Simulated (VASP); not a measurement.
# Atomic motion in the optical modes of LaB₆

LaB₆ in the cubic space group Pm3̄m. Drawn is one of the zone-centre modes. The arrows give direction and relative size of each atom's displacement. Modes computed with PBEsol+D3(BJ) in VASP (8 × 8 × 8 k-points), at the computed lattice constants.

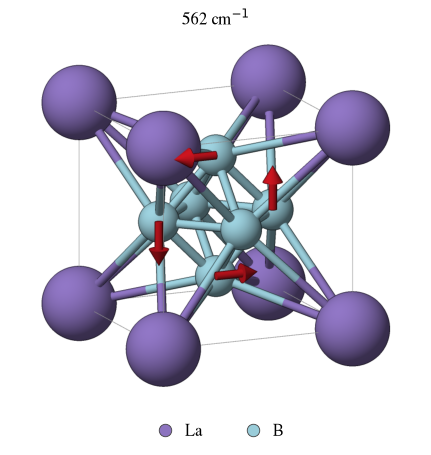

The mode at 562 cm⁻¹ is threefold, so the motion can also point elsewhere; in it only B atoms move.

Cost of the run (VASP, finite displacements, PBEsol+D3(BJ), LaB6, 7 atoms, k-mesh 8×8×8, cutoff 450 eV): 3.1 min of wall time on 8 MPI ranks of AMD EPYC 7R43 (Zen 3), shared host.
